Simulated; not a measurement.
Geometry relaxation, with input and output: ZnS

- system: ZnS (P6₃mc, 4 atoms in the cell)
- method: DFT, PBE, plane-wave PAW, default files, scalar-relativistic, frozen cores, no spin polarisation

Its volume is 1.06 times that of the source entry. It belongs to a series of runs on one base structure; here: volume scaled by 1.06, ions relaxed.

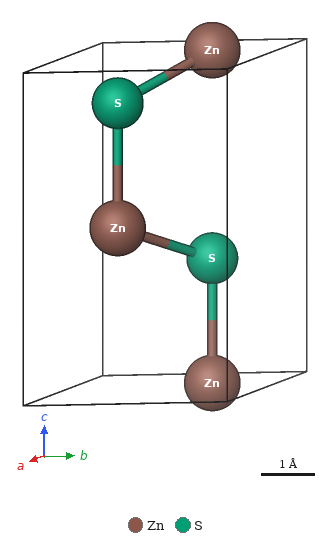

Figure 1. The starting structure (ball-and-stick view of the cell of the calculation, seen slightly off an axis).

### The input
```yaml
crystal:
  lattice:
    - [3.8976739362, 0.0, 0.0]
    - [-1.9488369681, 3.3754846445, 0.0]
    - [0.0, 0.0, 6.3834899973]
  atoms:
    - { symbol: Zn, position: [0.3333333333, 0.6666666667, 0.0] }
    - { symbol: Zn, position: [0.6666666667, 0.3333333333, 0.5] }
    - { symbol: S, position: [0.3333333333, 0.6666666667, 0.3748] }
    - { symbol: S, position: [0.6666666667, 0.3333333333, 0.8748] }
kpoints:
  mp_grid: { grid: [13, 13, 7] }
scf:
  occupations: { method: fermi_dirac, width: 0.02 }
hamiltonian:
  xc: pbe
  pseudopotentials: { kind: paw, frozen_core: stored }
output:
  forces: true
  stress: true
  populations: true
  efg: { quadrupole_moments_barn: { Zn: 0.122, S: -0.0694 } }
relax:
  f_tol: 0.02
  max_steps: 60
```

Launch command:
```bash
dft run input.yaml --threads 1 --pin off --max-ram 3072MiB --backend cpu --events-out ev --progress --plain --runs-dir out
```

### Log
```
Warning: output.stress: scf.convergence.dr2_threshold = 1e-7 eV (the SCF's general default) is looser than the 4e-10 eV advised for a printed stress (1e-10 eV for each atom of the cell: 4). What an SCF threshold leaves in a stress goes as its square root, and in the free energy as the threshold itself, and one threshold admits the most on a small cell: of the crystals measured, under no hybrid functional and no lock of the moments, on runs that ended without the residual-converged pass, on stresses that held no estimate of that error, the worst erred by over 100 MPa in a component at 1e-7 eV an atom and by under 5 at 1e-10. Every solve of this run answers to scf.convergence.dr2_threshold, and the tensor of one is reported: a single SCF on the reported geometry and on this run's grids (its basis.xc_grid and basis.ecutrho_ratio typed), with scf.convergence.dr2_threshold at 4e-10 eV or tighter, prints it and tightens no other solve. Else set scf.convergence.dr2_threshold to 4e-10 eV or tighter. The threshold is an SCF's pass mark: one that does not reach it within its budget of iterations ends unconverged, or closes short of it on a stop that the run arms, and scf.convergence.dr2_threshold's page says what that costs each kind of run
Engine: dft, x86_64-unknown-linux-gnu
Pseudopotentials: kind: paw
Pseudopotential: Zn, paw, valence charge 12, recommended cutoff 420 eV (normal), Zn.paw
Pseudopotential: S, paw, valence charge 6, recommended cutoff 420 eV (normal), S.paw
Functional definition: PBE
  parameter kappa = 0.804
  parameter beta = 0.06672455060314922
  exchange = pbe_x(kappa = kappa, mu = beta*pi^2/3)
  correlation = pbe_c(beta = beta)
Crystal: 4 atoms, lattice volume = 83.985 Å³
Basis set: ecut = 420 eV, 1665 PW (Γ), exchange–correlation on 54×54×90 points (8 copies of the dense FFT grid, shifted against one another)
Bands: 22, of which v1, the nominal top of the filled ones, is band 18 counted from 1 (17 counted from 0)
Symmetry: 12 space group operations
Space group: P63mc (ITA 186), of the structure as read, at distance tolerance 4.4e-5 Å
k-points: 84 of 1183 (time reversal used)
Non-local potential: Zn, projectors of the file, l = 0: 2, l = 1: 2, l = 2: 3, l = 3: 1
Non-local potential: S, projectors of the file, l = 0: 2, l = 1: 2, l = 2: 2
PAW form: soft (Blöchl's): semilocal exchange-correlation on the pseudo side does not see the compensation charge
PAW one-centre angular grid: Zn, 590 points (default); XC on 64 Gauss nodes
PAW one-centre angular grid: S, 110 points (default); XC on 64 Gauss nodes
Initial density: superposition of atomic densities (neutral atoms: chi_scale 0, normalization atom), corrected by the library's trained network
Initial wavefunctions: pseudopotential atomic-orbital guess
Functional: x = pbe(κ = 0.804, μ = 0.2195149727645171), c = pbe(β = 0.06672455060314922)
SCF iter   1: F=—  HF=-8445.430388 eV  |F-HF|=—  |Δ(HF+E_count)|=         —  Δρ=5.45e-4  dr2=3.15e-4  ethr=1.77e-3  ⟨swp⟩=6.0  Hψ=8890  notcnv=0
preconditioner: auto → Resta (q_TF=auto, 2.369 Å⁻¹)  ε∞=6.5  [insulator: Δε(μ)=1.904 eV  Ē_g=10.359 eV  σ=0.020 eV  W_gap=1.00  n_scr=22 (ndim 8)  ℏωp=24.3 eV  f_vac=0.048  D(μ)=0.00/eV (n_scr^D=0)  ε∞_Penn≈6.5]
SCF iter   2: F=—  HF=-8445.431181 eV  |F-HF|=—  |Δ(HF+E_count)|=   7.94e-4  Δρ=4.24e-4  dr2=1.35e-4  ethr=8.74e-7  ⟨swp⟩=3.0  Hψ=4749  notcnv=0
SCF iter   3: F=—  HF=-8445.431262 eV  |F-HF|=—  |Δ(HF+E_count)|=   8.03e-5  Δρ=1.96e-4  dr2=2.07e-5  ethr=3.75e-7  ⟨swp⟩=2.0  Hψ=3261  notcnv=0
iter 4 did not close the SCF: its close was put off for the readings that it lacked (scf_convergence_deferred on its scf_iter line)
SCF iter   4: F=-8445.431264 eV  HF=-8445.431264 eV  |F-HF|=3.90e-7  |Δ(HF+E_count)|=   2.24e-6  Δρ=7.02e-5  dr2=4.37e-6  ethr=5.74e-8  ⟨swp⟩=2.0  Hψ=3192  notcnv=0
iter 5 did not close the SCF: its close was put off for the readings that it lacked (scf_convergence_deferred on its scf_iter line)
SCF iter   5: F=-8445.431266 eV  HF=-8445.431264 eV  |F-HF|=1.43e-6  |Δ(HF+E_count)|=   5.13e-7  Δρ=3.10e-5  dr2=9.35e-7  ethr=1.22e-8  ⟨swp⟩=2.0  Hψ=2388  notcnv=0
SCF iter   6: F=-8445.431266 eV  HF=-8445.431266 eV  |F-HF|=9.61e-8  |Δ(HF+E_count)|=   1.57e-6  Δρ=1.28e-5  dr2=1.35e-7  ethr=2.60e-9  ⟨swp⟩=1.1  Hψ=5550  notcnv=0
SCF 1 converged in 6 iterations: F = -8445.431266 eV  dr2 = 1.35e-7
  greatest PAW one-centre occupation: 0.984 electrons in one spin orbital (limit 2), on the Zn atom at site 1 (counted from 0), in its partial waves of l = 2
relax step   1: F+E_penalty+E_count = -8445.43126606 eV  Δ(F+E_penalty+E_count) = +0.000e0 eV  max|allowed force component| = 4.880e-3 eV/Å  Δτ_max = 0.0000 Å  (6 SCF iters, dr2 threshold 1.00e-5 eV, accepted)
Initial density: handed on by an earlier stage of this run
Initial wavefunctions: those handed on with the density
iter 1 solved again at ethr=3.66e-10 eV; its pass at ethr=3.10e-3 eV (dr2=1.32e-7 eV) is discarded
SCF iter   1: F=—  HF=-8445.431327 eV  |F-HF|=—  |Δ(HF+E_count)|=         —  Δρ=1.26e-5  dr2=1.32e-7  ethr=3.66e-10  ⟨swp⟩=1.0  Hψ=5741  notcnv=0
preconditioner: auto → Resta (q_TF=auto, 2.369 Å⁻¹)  ε∞=6.5  [insulator: Δε(μ)=1.909 eV  Ē_g=10.356 eV  σ=0.020 eV  W_gap=1.00  n_scr=22 (ndim 8)  ℏωp=24.3 eV  f_vac=0.046  D(μ)=0.00/eV (n_scr^D=0)  ε∞_Penn≈6.5]
SCF iter   2: F=-8445.431266 eV  HF=-8445.431266 eV  |F-HF|=6.17e-8  |Δ(HF+E_count)|=   6.10e-5  Δρ=6.89e-6  dr2=6.09e-8  ethr=2.78e-10  ⟨swp⟩=2.0  Hψ=6892  notcnv=0
SCF 2 converged in 2 iterations: F = -8445.431266 eV  dr2 = 6.09e-8
relax step   2: F+E_penalty+E_count = -8445.43126608 eV  Δ(F+E_penalty+E_count) = -1.833e-8 eV  max|allowed force component| = 4.854e-3 eV/Å  Δτ_max = 0.0000 Å  (2 SCF iters, accepted)
```

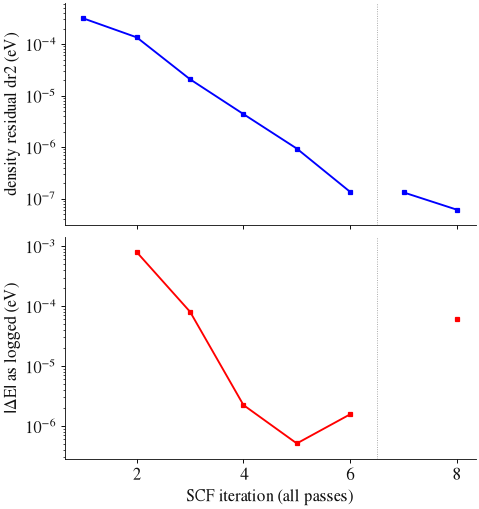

Figure 2. Convergence of the self-consistent field: density residual dr2 and size of the energy change against the SCF iteration. The dotted lines part the SCF passes of the relaxation: geometry steps, rejected trials and re-solves on a re-selected basis. The passes take 6 and 2 iterations.

```
NSCF: frozen V_eff on 84 k-points
the band table was solved once a step of the walk had ended and its energy, with any forces and stress, was formed, with the checks that follow a solve (8127 applications of the Hamiltonian). They found nothing against the state; the energy, forces and stress were not computed again (output.eigenvalues in the input reference)
SCF converged after 2 iterations
Free energy (F): -8445.431266 eV
Harris-Foulkes:  -8445.431266 eV  (|F-HF|=6.17e-8)
Internal energy: -8445.431266 eV  (E = F + TS)
E sigma→0 (E₀):  -8445.431266 eV
Fermi energy:    5.986225 eV
--- Per-component energies (eV) ---
  E_band       = -10.859762
  E_kinetic    = 473.685650
  E_local      = -4168.721444  (includes V_loc(G=0)·N_el)
  E_nonlocal   = 1286.604166
  E_hartree    = 1740.882660
  E_xc         = -467.092424
  E_vxc        = -276.817327  (∫ρ·V_xc dr)
  E_paw        = -4858.523964  (= ΣΔE_a)
  E_vpaw       = -807.381825  (= ΣTr[D̂ρ^β])
  E_aug_tail   = -0.000703  (compensation charges beyond the density's cutoff)
  E_ewald      = -2452.265207
  E_smearing   = -0.000000  (= −TS)
  E_closure    = -0.000000  (closes the sum)
  Σ components = -8445.431266   (vs F -8445.431266, Δ=0.00e0)
--- Forces (eV/Å), atoms counted from 1 ---
  atom   1  Zn     0.00000000    -0.00000000    -0.00486052
  atom   2  Zn     0.00000000     0.00000000    -0.00486052
  atom   3  S      0.00000000    -0.00000000     0.00484753
  atom   4  S     -0.00000000     0.00000000     0.00484753
  max |Σ_I F_I| component: 2.60e-5 eV/Å
--- Stress (GPa, compression-positive) ---
       -2.518822      -0.000000       0.000000
        0.000000      -2.518822       0.000000
        0.000000       0.000000      -2.456433
  P = ⅓ Tr σ = -2.4980 GPa (-24.980 kbar)
--- PAW observables at the nuclei: V_zz in 10²¹ V/m², potentials from the cell's mean, atoms counted from 1 ---
  atom   1  Zn V_zz =    +0.055073   η = 0.0000   by run symmetry: allowed   C_q = +0.1625 MHz
            electrostatic potential = -3940.809359 V   contact ρ = none
  atom   2  Zn V_zz =    +0.055073   η = 0.0000   by run symmetry: allowed   C_q = +0.1625 MHz
            electrostatic potential = -3940.809359 V   contact ρ = none
  atom   3  S  V_zz =    +0.203965   η = 0.0000   by run symmetry: allowed   C_q = -0.3423 MHz
            electrostatic potential = -1632.213473 V   contact ρ = none
  atom   4  S  V_zz =    +0.203965   η = 0.0000   by run symmetry: allowed   C_q = -0.3423 MHz
            electrostatic potential = -1632.213473 V   contact ρ = none
--- Band table (eV; the first three rows and the last of 84) ---
  k-point 0: bands = ["-7.7288", "-6.9055", "-1.0949", "-1.0853", "-1.0853", "-1.0132", "-1.0132", "-0.7048", "-0.7048", "-0.6398", "-0.6398", "-0.4947", "0.1070", "4.2169", "4.2169", "4.9568", "5.0200", "5.0200", "6.9287", "7.9890", "11.3432", "11.3432"]
  k-point 1: bands = ["-7.6935", "-6.9531", "-1.0959", "-1.0829", "-1.0829", "-1.0180", "-1.0180", "-0.7007", "-0.7007", "-0.6738", "-0.6421", "-0.6421", "0.4382", "4.2536", "4.2536", "4.5171", "4.9767", "4.9767", "7.3261", "8.0372", "11.3717", "11.3717"]
  k-point 2: bands = ["-7.5921", "-7.0818", "-1.0937", "-1.0755", "-1.0755", "-1.0307", "-1.0307", "-0.8854", "-0.6897", "-0.6897", "-0.6490", "-0.6490", "1.0854", "3.6701", "4.3580", "4.3580", "4.8576", "4.8576", "7.9747", "8.1691", "11.2436", "11.4689"]
  k-point 83: bands = ["-6.7101", "-6.6903", "-0.9744", "-0.9667", "-0.9474", "-0.9041", "-0.7670", "-0.7631", "-0.6943", "-0.6934", "-0.4152", "-0.3893", "0.5791", "0.6397", "2.1672", "2.5039", "3.7088", "3.8192", "9.4111", "9.5133", "11.0121", "11.6889"]
--- Relaxed structure (2 steps of the walk, 2 accepted, 0 SCFs on fresh bases) ---
  F+E_penalty+E_count = -8445.43126608 eV   max|allowed force component| = 4.854e-3 eV/Å
  atoms:
    - { symbol: Zn, position: [0.3333333333333333, 0.6666666666666666, 0.0] }
    - { symbol: Zn, position: [0.6666666666666666, 0.3333333333333333, 0.5] }
    - { symbol: S, position: [0.3333333333333333, 0.6666666666666666, 0.3748000000000001] }
    - { symbol: S, position: [0.6666666666666666, 0.3333333333333333, 0.8748] }
--- Löwdin populations: 4 sites ---
  site symbol       q [e]
     0     Zn     10.7363
     1     Zn     10.7363
     2      S      7.0742
     3      S      7.0742
  spilling = 0.010530 (of n_electrons = 36.000000)
```

### File populations.tsv
```
# site	symbol	l	j	q
# orbitals = lowdin
# n_electrons = 36.000000
# spilling = 0.010530
0	Zn	0_4S	-	0.756856
0	Zn	2_3D	-	9.979424
1	Zn	0_4S	-	0.756856
1	Zn	2_3D	-	9.979424
2	S	0_3S	-	1.866929
2	S	1_3P	-	5.207256
3	S	0_3S	-	1.866929
3	S	1_3P	-	5.207256
```

### Trajectory as extended XYZ (Å, eV, eV/Å), 2 frames, from step=1 to step=2
```
4
Lattice="3.8977 0.0000 0.0000 -1.9488 3.3755 0.0000 0.0000 0.0000 6.3835" Properties=species:S:1:pos:R:3:forces:R:3 step=1 energy=-8445.43127
Zn    0.0000    2.2503    0.0000    0.0000   0.0000  -0.0049
Zn    1.9488    1.1252    3.1917    0.0000   0.0000  -0.0049
S     0.0000    2.2503    2.3925    0.0000   0.0000   0.0048
S     1.9488    1.1252    5.5843    0.0000   0.0000   0.0048
4
Lattice="3.8977 0.0000 0.0000 -1.9488 3.3755 0.0000 0.0000 0.0000 6.3835" Properties=species:S:1:pos:R:3:forces:R:3 step=2 energy=-8445.43127
Zn    0.0000    2.2503    0.0000    0.0000   0.0000  -0.0049
Zn    1.9488    1.1252    3.1917    0.0000   0.0000  -0.0049
S     0.0000    2.2503    2.3925    0.0000   0.0000   0.0048
S     1.9488    1.1252    5.5843    0.0000   0.0000   0.0048
```

### Results in brief

| quantity | value |
| --- | --- |
| outcome | converged |
| space group (tolerance 0.01 Å) | P6₃mc (186) |
| electrons treated | 36 |
| free energy | −8445.4313 eV |
| Fermi energy | 5.986 eV |
| gap on the k-point mesh | 1.91 eV |
| pressure | −2.50 GPa |
| final volume | 83.98 Å³ |
| field gradient V_zz (10²¹ V/m²) | Zn 0.0551, Zn 0.0551, S 0.20, S 0.20 |
| largest force (length of the vector) at the end, held atoms and coordinates included | 0.005 eV/Å |
| final cell | a = 3.898 Å, b = 3.898 Å, c = 6.383 Å, α = 90.00°, β = 90.00°, γ = 120.00° |
| hardware | 1 thread of Intel Xeon @ 2.50GHz (Skylake/Cascade Lake), 189 GiB of memory available, shared host |
| wall time | 58 s |
| peak memory | 0.47 GiB |

### Remarks

The program warns: the SCF threshold is looser than advised for the printed stress.
